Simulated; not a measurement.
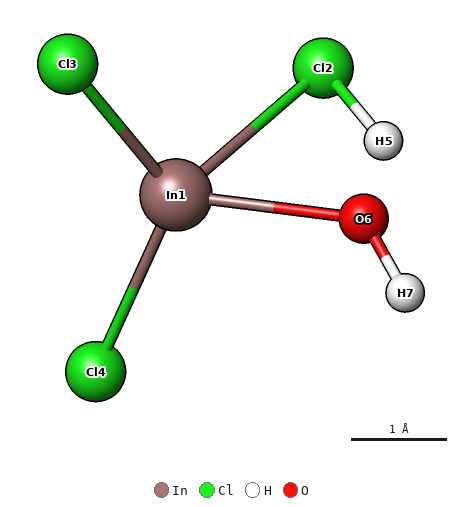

Fig. 1: The structure as given in the input (ball-and-stick view, seen at a tilt; atoms are numbered from 1 in the order of the input). Sticks mark near contacts.

## Run report: InH₂Cl₃O, geometry relaxation

- system: InH₂Cl₃O
- method: RKS PBE0-D4/def2-SVP

The input holds or restrains some coordinates. Forces given for the steps count only the free coordinates. Figures and captions count atoms from 1; the log counts them from 0 in places.

## Input file
```yaml
crystal:
  periodic: [false, false, false]
  atoms:
    - {symbol: In, position_ang: [-0.871100, -0.032700, -0.102300]}
    - {symbol: Cl, position_ang: [0.841000, -1.944500, 0.122900]}
    - {symbol: Cl, position_ang: [-1.813600, 0.005300, -2.182700]}
    - {symbol: Cl, position_ang: [-1.960900, 0.352100, 1.880200]}
    - {symbol: H, position_ang: [1.368300, -0.652800, 0.094000]}
    - {symbol: O, position_ang: [1.054500, 0.729700, -0.099900]}
    - {symbol: H, position_ang: [1.381800, 1.542900, 0.287700]}
basis:
  gaussian: {orbitals: def2-SVP}
hamiltonian: {xc: pbe0, dispersion: d4}
relax: {f_tol: 0.04, max_steps: 150, escape_saddle: false, constraints: [{distance: [0, 5]}, {distance: [1, 4]}, {distance: [0, 1]}, {distance: [4, 5]}]}
```

Hardware: 8 threads of Arm Neoverse V1, 23 GiB of memory available, shared host.

Command:
```bash
dft run in.yaml --threads 8 --pin off --events-out ev --progress --plain --max-ram 19148MiB
```

## Output
```
Functional definition: PBE0
  name "PBE0"
  cite "Adamo & Barone, J. Chem. Phys. 110, 6158 (1999) doi:10.1063/1.478522"
  cite "Perdew, Burke & Ernzerhof, Phys. Rev. Lett. 77, 3865 (1996) doi:10.1103/PhysRevLett.77.3865"
  parent pbe
  parameter a = 0.25
  parameter kappa = 0.804
  parameter beta = 0.06672455060314922
  exchange = (1 - a)*pbe_x(kappa = kappa, mu = beta*pi^2/3) + a*exact_x
  correlation = pbe_c(beta = beta)
1121 factors; integrals over basis functions are off by at most 3.2e-4 eV
mean field evaluation 1: about -44792.1700 eV, gradient 5.1e1 eV
mean field evaluation 2: about -44778.0919 eV, gradient 9.7e1 eV
mean field evaluation 4: about -44797.0770 eV, gradient 4.5e0 eV
mean field evaluation 8: about -44797.1313 eV, gradient 2.9e-2 eV
mean field -44797.13128249 eV, -1646.2642100453 hartree, gradient 5.8e-5 eV, S^2 0.000000; 0 other end points of the search recorded, 0 dependent functions left out
the calculation of the forces begins
reference -44797.13131875 eV, -1646.2642113780 hartree; 41, 41 occupied and 63, 63 virtual orbitals, 1121 factors
relax step   1: F+E_penalty+E_count = -44797.31986252 eV  Δ(F+E_penalty+E_count) = +0.000e0 eV  max|allowed force component| = 5.589e-1 eV/Å  Δτ_max = 0.0000 Å  (24 SCF iters, accepted)
  distance In 0 - O 5 held at 2.071037 Å   reaction = +2.6162e-1 eV/Å
  distance Cl 1 - H 4 held at 1.395482 Å   reaction = -9.5787e-1 eV/Å
  distance In 0 - Cl 1 held at 2.576234 Å   reaction = -1.5914e-1 eV/Å
  distance H 4 - O 5 held at 1.430865 Å   reaction = +6.3295e-1 eV/Å
these checks for a lower state are left out or cut short: starts, cluster_reference, orbital_swaps, neighbouring_geometries, increment
1121 factors; integrals over basis functions are off by at most 3.0e-4 eV
mean field evaluation 16: about -44797.1333 eV, gradient 6.4e0 eV
mean field -44797.18300779 eV, -1646.2661109150 hartree, gradient 1.5e-5 eV, S^2 0.000000; 0 other end points of the search recorded, 0 dependent functions left out
the calculation of the forces begins
reference -44797.18304396 eV, -1646.2661122442 hartree; 41, 41 occupied and 63, 63 virtual orbitals, 1121 factors
relax step   2: F+E_penalty+E_count = -44797.36901576 eV  Δ(F+E_penalty+E_count) = -4.915e-2 eV  max|allowed force component| = 1.691e-1 eV/Å  Δτ_max = 0.0781 Å  (27 SCF iters, accepted)
  distance In 0 - O 5 held at 2.071037 Å   reaction = -1.0886e-1 eV/Å
  distance Cl 1 - H 4 held at 1.395482 Å   reaction = -1.0043e0 eV/Å
  distance In 0 - Cl 1 held at 2.576234 Å   reaction = -3.2286e-1 eV/Å
  distance H 4 - O 5 held at 1.430865 Å   reaction = +4.1771e-1 eV/Å
these checks for a lower state are left out or cut short: starts, cluster_reference, orbital_swaps, neighbouring_geometries, increment
1121 factors; integrals over basis functions are off by at most 3.1e-4 eV
mean field -44797.19588612 eV, -1646.2665841850 hartree, gradient 1.1e-5 eV, S^2 0.000000; 0 other end points of the search recorded, 0 dependent functions left out
the calculation of the forces begins
reference -44797.19592231 eV, -1646.2665855149 hartree; 41, 41 occupied and 63, 63 virtual orbitals, 1121 factors
relax step   3: F+E_penalty+E_count = -44797.38202249 eV  Δ(F+E_penalty+E_count) = -1.301e-2 eV  max|allowed force component| = 1.860e-1 eV/Å  Δτ_max = 0.0505 Å  (27 SCF iters, accepted)
  distance In 0 - O 5 held at 2.071037 Å   reaction = -1.8769e-1 eV/Å
  distance Cl 1 - H 4 held at 1.395482 Å   reaction = -1.0092e0 eV/Å
  distance In 0 - Cl 1 held at 2.576234 Å   reaction = -3.0645e-1 eV/Å
  distance H 4 - O 5 held at 1.430865 Å   reaction = +3.5994e-1 eV/Å
these checks for a lower state are left out or cut short: starts, cluster_reference, orbital_swaps, neighbouring_geometries, increment
1121 factors; integrals over basis functions are off by at most 3.1e-4 eV
mean field evaluation 32: about -44797.2029 eV, gradient 6.0e-2 eV
mean field -44797.20294701 eV, -1646.2668436678 hartree, gradient 1.1e-5 eV, S^2 0.000000; 0 other end points of the search recorded, 0 dependent functions left out
the calculation of the forces begins
reference -44797.20298320 eV, -1646.2668449977 hartree; 41, 41 occupied and 63, 63 virtual orbitals, 1121 factors
relax step   4: F+E_penalty+E_count = -44797.38955053 eV  Δ(F+E_penalty+E_count) = -7.528e-3 eV  max|allowed force component| = 1.061e-1 eV/Å  Δτ_max = 0.0493 Å  (27 SCF iters, accepted)
  distance In 0 - O 5 held at 2.071037 Å   reaction = -1.6329e-1 eV/Å
  distance Cl 1 - H 4 held at 1.395482 Å   reaction = -1.0165e0 eV/Å
  distance In 0 - Cl 1 held at 2.576234 Å   reaction = -3.1296e-1 eV/Å
  distance H 4 - O 5 held at 1.430865 Å   reaction = +4.4636e-1 eV/Å
these checks for a lower state are left out or cut short: starts, cluster_reference, orbital_swaps, neighbouring_geometries, increment
1121 factors; integrals over basis functions are off by at most 3.2e-4 eV
mean field -44797.20489446 eV, -1646.2669152355 hartree, gradient 1.0e-5 eV, S^2 0.000000; 0 other end points of the search recorded, 0 dependent functions left out
the calculation of the forces begins
reference -44797.20493065 eV, -1646.2669165653 hartree; 41, 41 occupied and 63, 63 virtual orbitals, 1121 factors
relax step   5: F+E_penalty+E_count = -44797.39225311 eV  Δ(F+E_penalty+E_count) = -2.703e-3 eV  max|allowed force component| = 5.580e-1 eV/Å  Δτ_max = 0.1249 Å  (29 SCF iters, accepted)
  distance In 0 - O 5 held at 2.071037 Å   reaction = -4.1197e-1 eV/Å
  distance Cl 1 - H 4 held at 1.395482 Å   reaction = -1.1794e0 eV/Å
  distance In 0 - Cl 1 held at 2.576234 Å   reaction = -2.6078e-1 eV/Å
  distance H 4 - O 5 held at 1.430865 Å   reaction = +2.6106e-1 eV/Å
these checks for a lower state are left out or cut short: starts, cluster_reference, orbital_swaps, neighbouring_geometries, increment
1121 factors; integrals over basis functions are off by at most 3.2e-4 eV
mean field -44797.21056706 eV, -1646.2671236995 hartree, gradient 8.4e-6 eV, S^2 0.000000; 0 other end points of the search recorded, 0 dependent functions left out
the calculation of the forces begins
reference -44797.21060322 eV, -1646.2671250286 hartree; 41, 41 occupied and 63, 63 virtual orbitals, 1121 factors
relax step   6: F+E_penalty+E_count = -44797.39783820 eV  Δ(F+E_penalty+E_count) = -5.585e-3 eV  max|allowed force component| = 6.798e-3 eV/Å  Δτ_max = 0.0232 Å  (28 SCF iters, accepted)
  distance In 0 - O 5 held at 2.071037 Å   reaction = -2.4836e-1 eV/Å
  distance Cl 1 - H 4 held at 1.395482 Å   reaction = -1.0999e0 eV/Å
  distance In 0 - Cl 1 held at 2.576234 Å   reaction = -3.0819e-1 eV/Å
  distance H 4 - O 5 held at 1.430865 Å   reaction = +4.3495e-1 eV/Å
1121 factors; integrals over basis functions are off by at most 3.2e-4 eV
mean field evaluation 64: about -44797.2106 eV, gradient 7.0e-4 eV
```

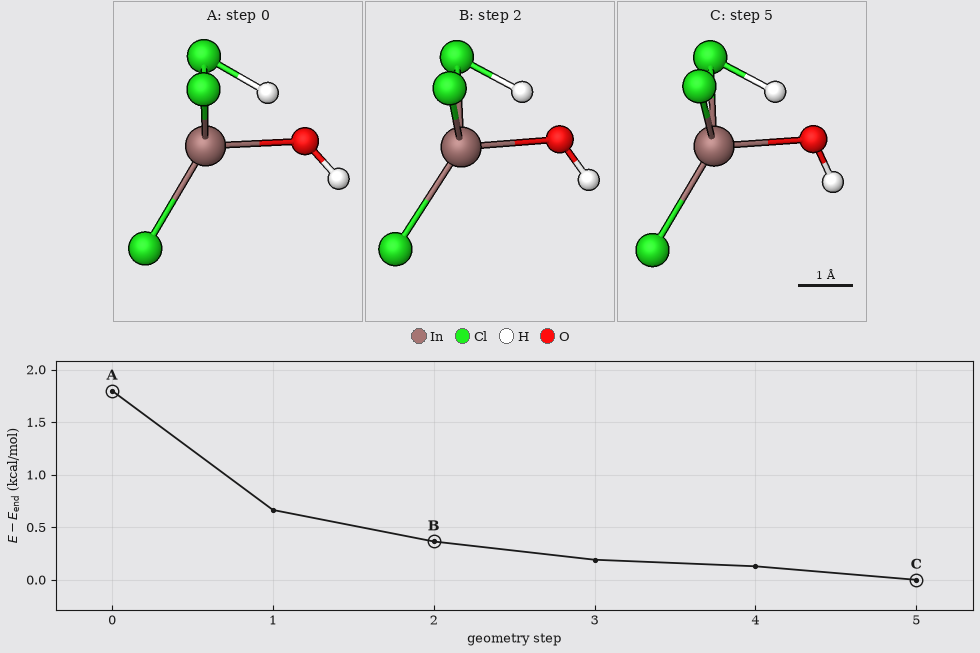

Fig. 2: Frames of the restrained relaxation (ball-and-stick view, seen at a tilt) above the curves, on which the letters mark them (the first geometry is step 0 here and step 1 in the log).

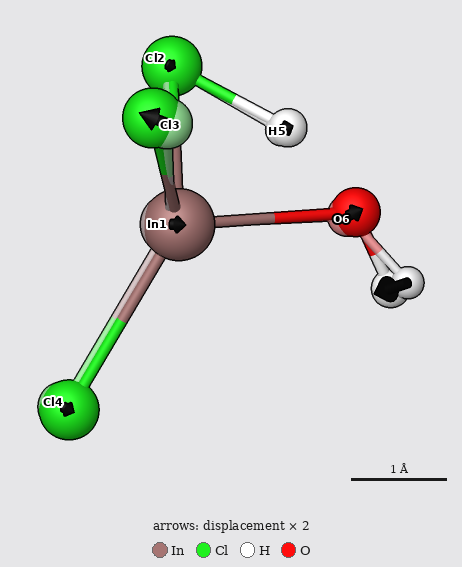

Fig. 3: Start (faint) and end (solid) with the displacements as black arrows, magnified 2 times (ball-and-stick view, seen at a tilt). The two geometries are laid on each other by the best rigid fit. Over 5 geometry steps the energy falls by 1.80 kcal/mol. Largest force component: 0.56 eV/Å at the start, 0.0068 eV/Å at the end. H7 moves most after the best rigid fit: 0.28 Å. Largest moves by element: H 0.28 Å, Cl 0.17 Å, O 0.10 Å, In 0.09 Å. Among the contacts that change: In1–Cl3 2.284 → 2.322 Å, In1–Cl4 2.295 → 2.330 Å, O6–H7 0.958 → 0.966 Å. Among the angles that change: In1–O6–H7 129.1° → 117.6°, Cl3–In1–O6 112.2° → 116.8°, Cl3–In1–Cl4 126.0° → 123.2°. (Atoms are counted from 1 in the order of the input.)

```
mean field -44797.21056706 eV, -1646.2671236995 hartree, gradient 8.4e-6 eV, S^2 0.000000; 1 other end points of the search recorded, 0 dependent functions left out
the calculation of the forces begins
reference -44797.21060322 eV, -1646.2671250286 hartree; 41, 41 occupied and 63, 63 virtual orbitals, 1121 factors
Total energy: -44797.39787437 eV, -1646.2740071161 hartree
Atom 0 at    -0.835353     0.037182    -0.150615 Å, force    -0.432233     0.147067    -0.027689 eV/Å
Atom 1 at     0.850308    -1.893929     0.106951 Å, force    -0.233184    -1.240197     0.083471 eV/Å
Atom 2 at    -1.922549    -0.117079    -2.195994 Å, force     0.001502    -0.001560     0.002506 eV/Å
Atom 3 at    -1.946856     0.423395     1.860503 Å, force    -0.002698    -0.000544     0.001890 eV/Å
Atom 4 at     1.399529    -0.612989     0.036815 Å, force     0.344101     1.429175    -0.117579 eV/Å
Atom 5 at     1.101446     0.770238    -0.175792 Å, force     0.326667    -0.334444     0.054810 eV/Å
Atom 6 at     1.353475     1.393181     0.518032 Å, force    -0.004156     0.000503     0.002592 eV/Å
Dipole moment:     0.452012     0.155095     0.222519 e Å
```

## Trajectory as extended XYZ (Å, eV, eV/Å), 6 frames, from step=1 to step=6
```
7
Properties=species:S:1:pos:R:3:forces:R:3 step=1 energy=-44797.31986
In   -0.8711   -0.0327   -0.1023    0.2365   0.3458   0.0917
Cl    0.8410   -1.9445    0.1229   -0.2502  -0.9689   0.0344
Cl   -1.8136    0.0053   -2.1827   -0.3264  -0.0713  -0.5589
Cl   -1.9609    0.3521    1.8802   -0.3124   0.0175   0.4551
H     1.3683   -0.6528    0.0940    0.5060   1.4229  -0.0167
O     1.0545    0.7297   -0.0999    0.1065  -0.8577  -0.2410
H     1.3818    1.5429    0.2877    0.0400   0.1118   0.2354
7
Properties=species:S:1:pos:R:3:forces:R:3 step=2 energy=-44797.36902
In   -0.8637    0.0105   -0.1117   -0.2227   0.2430  -0.0286
Cl    0.8346   -1.9125    0.1223   -0.2122  -1.1849   0.0547
Cl   -1.8778   -0.0290   -2.2111    0.0179  -0.0246   0.1294
Cl   -2.0064    0.3523    1.8969    0.0239  -0.0312  -0.1017
H     1.4335   -0.6526    0.0877    0.1594   1.3540  -0.0603
O     1.0823    0.7193   -0.1172    0.2789  -0.2748  -0.0536
H     1.3975    1.5120    0.3330   -0.0452  -0.0815   0.0600
7
Properties=species:S:1:pos:R:3:forces:R:3 step=3 energy=-44797.38202
In   -0.8411    0.0303   -0.1207   -0.3680   0.2006  -0.0540
Cl    0.8344   -1.9127    0.1125   -0.2136  -1.1101   0.0587
Cl   -1.9102   -0.0618   -2.1905    0.0539   0.0004   0.1017
Cl   -2.0158    0.3557    1.8709    0.0492  -0.0063  -0.0623
H     1.4165   -0.6449    0.0812    0.3044   1.3237  -0.0613
O     1.1061    0.7354   -0.1328    0.2523  -0.2223   0.0244
H     1.4102    1.4978    0.3793   -0.0782  -0.1860  -0.0070
7
Properties=species:S:1:pos:R:3:forces:R:3 step=4 energy=-44797.38955
In   -0.8391    0.0374   -0.1301   -0.3599   0.1575  -0.0445
Cl    0.8376   -1.9035    0.1119   -0.2201  -1.1780   0.0859
Cl   -1.9175   -0.0734   -2.1881    0.0238   0.0022   0.0382
Cl   -2.0012    0.3646    1.8653    0.0326   0.0071  -0.0254
H     1.4143   -0.6331    0.0835    0.2864   1.3521  -0.1350
O     1.1076    0.7438   -0.1560    0.2396  -0.3805  -0.0253
H     1.3984    1.4642    0.4133   -0.0023   0.0397   0.1061
7
Properties=species:S:1:pos:R:3:forces:R:3 step=5 energy=-44797.39225
In   -0.8325    0.0418   -0.1594   -0.4495   0.1243  -0.0268
Cl    0.8447   -1.8933    0.1220   -0.2341  -1.2420   0.0973
Cl   -1.9304   -0.1055   -2.1988    0.0013  -0.0019  -0.0074
Cl   -1.9395    0.4014    1.8591   -0.0038   0.0161   0.0026
H     1.3949   -0.6125    0.0564    0.3594   1.4149  -0.1782
O     1.1071    0.7670   -0.1916    0.4992   0.1114   0.5969
H     1.3557    1.4012    0.5123   -0.1726  -0.4228  -0.4844
7
Properties=species:S:1:pos:R:3:forces:R:3 step=6 energy=-44797.39784
In   -0.8354    0.0372   -0.1506   -0.4322   0.1471  -0.0277
Cl    0.8503   -1.8939    0.1070   -0.2332  -1.2402   0.0835
Cl   -1.9225   -0.1171   -2.1960    0.0015  -0.0016   0.0025
Cl   -1.9469    0.4234    1.8605   -0.0027  -0.0005   0.0019
H     1.3995   -0.6130    0.0368    0.3441   1.4292  -0.1176
O     1.1014    0.7702   -0.1758    0.3267  -0.3344   0.0548
H     1.3535    1.3932    0.5180   -0.0042   0.0005   0.0026
```

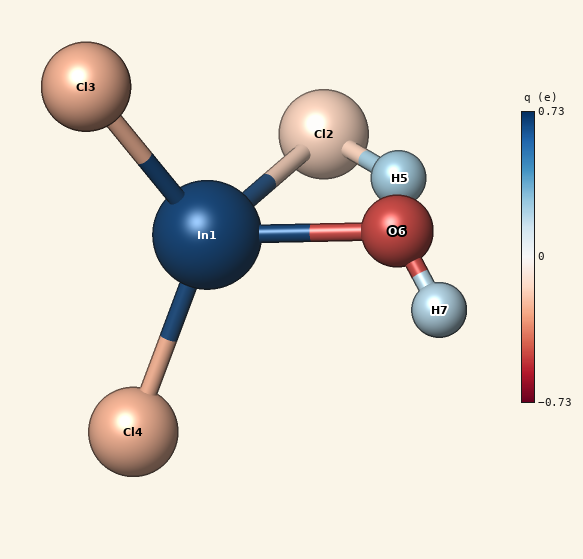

Fig. 4: Mulliken charges, as the colour of each atom (ball-and-stick view, seen at a tilt; atoms are numbered from 1 in the order of the input). By element: In +0.70, Cl −0.26 to −0.18, H +0.22 to +0.27 and O −0.49 e.

## Key numbers

```csv
quantity,value
outcome,converged under the restraints of the input
total energy,−44797.3979 eV
mean-field energy,−44797.2106 eV
dispersion energy,−0.1873 eV
SCF solution under orbital rotations,stable
"largest force (length of the vector) at the end, held atoms and coordinates included",1.475 eV/Å
dipole moment,2.53 D
wall time,8.5 s (CPU time 53 s)
peak memory,0.29 GiB
```
